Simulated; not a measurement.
# How the smearing shapes the phonons of CaTl (Pm-3m), part 2 of 2

Does CaTl (Pm-3m) have a Kohn anomaly or a soft branch that a wide smearing hides?

DFT PBEsol, scalar-relativistic, plane waves, PAW.

So far. Step 2 (Relaxing cell and atoms): The largest force is now zero by symmetry and the largest stress component 0.0048 GPa, small enough for phonons. Step 4 (Phonons along a line: Fermi–Dirac smearing of 0.25 eV): Against step 3 (now smearing width 0.25 eV), the free energy moves by -45.1 meV an atom. The relaxed cell has a = 3.824 Å (conventional setting).

## (5) Phonons along a line: Fermi–Dirac smearing of 0.04 eV (continued)

Each wavevector solved by linear response. Frequency against |q| along the line:

```csv
|q| along the line (Å⁻¹),mode 1 = mode 2 (cm⁻¹),mode 3 (cm⁻¹),mode 4 = mode 5 (cm⁻¹),mode 6 (cm⁻¹)
0.000,0,0,135,135
0.137,15.0,19.0,134,138
0.274,28.8,35.8,133,143
0.411,40.4,48.4,132,152
0.548,49.1,55.3,131,162
0.685,54.7,56.5,130,173
0.822,55.8,56.2,129,176
```

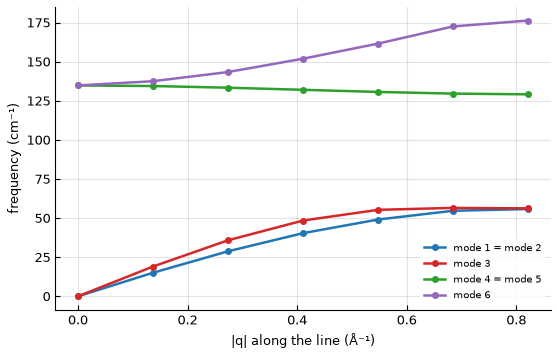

Frequency against |q| along the line.

Against step 3 (now smearing width 0.04 eV), the free energy moves by +8.4 meV an atom.

## (6) Phonons along a line: Methfessel–Paxton smearing of 0.2 eV

The smearing blurs the Fermi surface that screens the phonons; a Methfessel–Paxton width blurs it less than a thermal one.

input.yaml

```yaml
crystal:
  lattice:
    - [3.8238457922, 0.0, 0.0]
    - [0.0, 3.8238457922, 0.0]
    - [0.0, 0.0, 3.8238457922]
  atoms:
    - { symbol: Ca, position: [0.0, 0.0, 0.0] }
    - { symbol: Tl, position: [0.5, 0.5, 0.5] }
kpoints:
  mp_grid: { grid: [12, 12, 12] }
hamiltonian:
  xc: pbesol
scf:
  occupations: { method: methfessel_paxton, width: 0.2 }
output:
  eigenvalues: true
phonons:
  method: dfpt
  qpoints:
    - [0, 0, 0]
    - [0.0, 0.083333333, 0.0]
    - [0.0, 0.166666667, 0.0]
    - [0.0, 0.25, 0.0]
    - [0.0, 0.333333333, 0.0]
    - [0.0, 0.416666667, 0.0]
    - [0.0, 0.5, 0.0]
```

On the command line:

```console
> dft run input.yaml --threads 4 --pin off --max-ram 8192MiB --backend cpu --events-out ev --progress --plain --runs-dir out
```

Numbers of over 12 decimals in the logs are rounded to 6 here.

What it wrote:

```text
[...]
Crystal: 2 atoms, lattice volume = 55.911 Å³
Basis set: ecut = 420 eV, 1045 PW (Γ), exchange–correlation on 54×54×54 points (8 copies of the dense FFT grid, shifted against one another)
Bands: 16, of which v1, the nominal top of the filled ones, is band 12 counted from 1 (11 counted from 0)
Symmetry: 48 space group operations
k-points: 84 of 1728
[...]
SCF iter   1: F=—  HF=-13090.410312 eV  |F-HF|=—  |Δ(HF+E_count)|=         —  Δρ=2.93e-3  dr2=6.04e-3  ethr=1.77e-3  ⟨swp⟩=6.0  Hψ=7333  notcnv=0
[...]
SCF iter   9: F=-13090.408452 eV  HF=-13090.408452 eV  |F-HF|=5.46e-12  |Δ(HF+E_count)|=  7.28e-12  S|Δr|=    0.00e0  Δρ=4.96e-8  dr2=1.89e-12  ethr=1.00e-12  ⟨swp⟩=5.8  Hψ=5752  notcnv=0
SCF 1 converged in 9 iterations: F = -13090.408452 eV  dr2 = 1.89e-12
[...]
SCF converged after 9 iterations
Stability not checked: this state was not tested for a lower state beside it, because cold or Methfessel-Paxton smearing, or corrected tetrahedra, fill the levels in a way that the test cannot read (fill_not_monotonic; see scf.lower_state_search)
Free energy (F): -13090.408452 eV
[...]
Internal energy: -13090.405835 eV  (E = F + TS)
E sigma→0 (E₀):  -13090.407797 eV
Entropy (-TS):   -0.002617 eV (-1.308 meV/atom)
Fermi energy:    9.392543 eV
[...]
--- Band table (eV; the first three rows and the last of 84) ---
  k-point 0: bands = [... 8 lower, -1.9634, 0.9036, 10.7140, 10.7140, 12.4707, 12.4707, 12.4707, 13.5263]
  k-point 1: bands = [... 8 lower, -1.9625, 0.9776, 10.4018, 10.7278, 12.2278, 12.2631, 12.2631, 13.5226]
  k-point 2: bands = [... 8 lower, -1.9601, 1.1963, 9.4594, 10.7665, 11.9025, 11.9025, 12.2423, 13.5125]
  k-point 83: bands = [... 8 lower, -1.7880, 5.1471, 7.9704, 7.9704, 7.9704, 13.3158, 13.3158, 13.3158]
[...]
ASR residual: 4.119e-5 → 0.000e0 eV/Å²; symmetrization residual: 6.393e-8 eV/Å²
  ASR residual per site (eV/Å²): 4.12e-5 1.60e-6
  Γ frequencies (cm⁻¹): 0.00 0.00 0.00 134.61 134.61 134.61
[...]
--- Phonons (arbitrary-q DFPT): 7 explicit q-points ---
[...]
```

Wall time 3.4 min (4 threads of Arm Neoverse V1, shared host); peak memory 1.4 GiB.

Each wavevector solved by linear response. The frequency by |q| along the line:

```csv
|q| along the line (Å⁻¹),mode 1 (cm⁻¹),mode 2 (cm⁻¹),mode 3 (cm⁻¹),mode 4 = mode 5 (cm⁻¹),mode 6 (cm⁻¹)
0.000,0,0,0,135,135
0.137,15.1,15.1,18.7,134,137
0.274,28.8,28.8,35.3,133,142
0.411,40.4,40.4,47.9,132,151
0.548,49.1,49.1,54.8,131,160
0.685,54.6,54.6,56.3,130,171
0.822,53.7,55.8,55.8,129,175
```

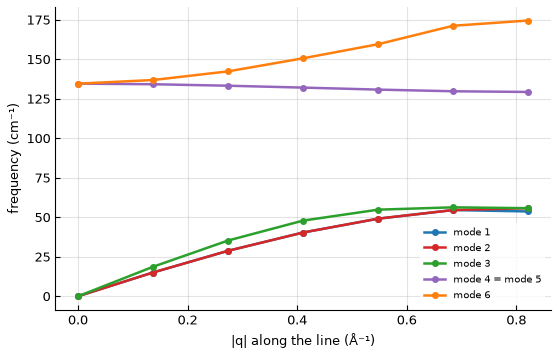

Frequency, plotted against |q| along the line.

Against step 3 (now occupations Methfessel-Paxton and smearing width 0.2 eV), the free energy moves by +9.9 meV an atom.

## (7) The lowest branch at each setting

Lowest frequency against |q| along the line:

```csv
|q| along the line (Å⁻¹),"fermi dirac 0.1 eV, k 12x12x12 (cm⁻¹)","fermi dirac 0.25 eV, k 12x12x12 (cm⁻¹)","fermi dirac 0.04 eV, k 12x12x12 (cm⁻¹)","methfessel paxton 0.2 eV, k 12x12x12 (cm⁻¹)"
0.000,0,0,0,0
0.137,15.0,14.7,15.0,15.1
0.274,28.7,28.2,28.8,28.8
0.411,40.2,39.7,40.4,40.4
0.548,48.9,48.3,49.1,49.1
0.685,54.2,53.8,54.7,54.6
0.822,54.8,55.6,55.8,53.7
```

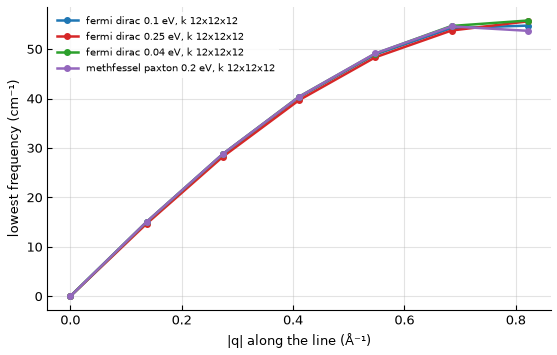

Lowest frequency against |q| along the line.

## (8) Results

```
phonon run of the rows without a label of their own              : PBEsol, k 12×12×12
lowest branch at the last solved point, Fermi–Dirac 0.1 eV       : 54.8 cm⁻¹ at |q| = 0.822 Å⁻¹
lowest branch at the last solved point, Fermi–Dirac 0.25 eV      : 55.6 cm⁻¹ at |q| = 0.822 Å⁻¹
lowest branch at the last solved point, Fermi–Dirac 0.04 eV      : 55.8 cm⁻¹ at |q| = 0.822 Å⁻¹
lowest branch at the last solved point, Methfessel–Paxton 0.2 eV : 53.7 cm⁻¹ at |q| = 0.822 Å⁻¹
```

No branch softens by more than 4 % of the top frequency as the smearing narrows, so no anomaly that hangs on the smearing shows at these points. The line holds 7 wavevectors, so a narrow dip between them would be missed. Between Fermi–Dirac 0.25 eV and Fermi–Dirac 0.04 eV the largest change, with modes counted by rank of frequency, is in mode 6 at |q| = 0.822 Å⁻¹, from 168 to 176 cm⁻¹. Where branches cross, a count by rank can hide a softening. At the narrowest width the k mesh may not resolve the Fermi surface, so part of the change can be mesh noise. Spin–orbit coupling, left out here, matters for Tl.

[Logs are printed without paths, hosts, clocks, repeated set-up lines and the standing remarks that a program may print on its own settings, such as how far it seeks lower states.]

[Hosts, paths, dates, database ids (printed as entryN), source tags and the programs' standing remarks are cut or masked in the printed files.]
